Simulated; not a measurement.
# RbBr: infrared lines

RbBr, cubic, space group Fm3̄m (No. 225), a = 7.017 Å. Zone-centre modes computed with PBE by density-functional perturbation theory on 4 × 4 × 4 wavevectors (a plane-wave cutoff of 420 eV and 8 × 8 × 8 k-points), at the computed lattice constants. Each line is drawn with a width of 4 cm⁻¹, chosen for the plot; the lines are those of transverse modes, and the longitudinal ones of polar modes lie higher.

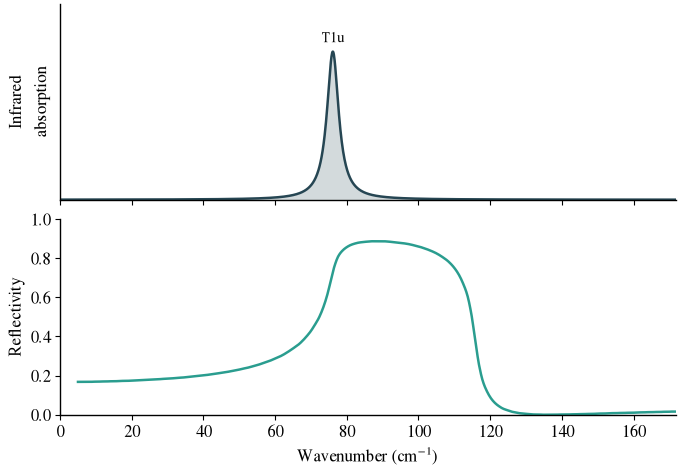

With two atoms in the primitive cell there are 3 optical modes. The two transverse ones lie at 76.1 cm⁻¹; the longitudinal one is lifted by its electric field. The vibrations raise the dielectric constant from 2.46 (electrons alone) to 5.69. By the Lyddane–Sachs–Teller relation the longitudinal partner of the single infrared mode then lies at 116 cm⁻¹. More than 80 % of the light is reflected from about 75 to 105 cm⁻¹: the reststrahlen band. The reflectivity treats each mode as an oscillator whose damping is assumed to be 2 % of its frequency.

The run (DFPT phonons, PBE, RbBr, 2 atoms, k-mesh 8×8×8, cutoff 420 eV, q-mesh 4×4×4) took 3.4 min on 2 threads of Arm Neoverse V1, shared host.
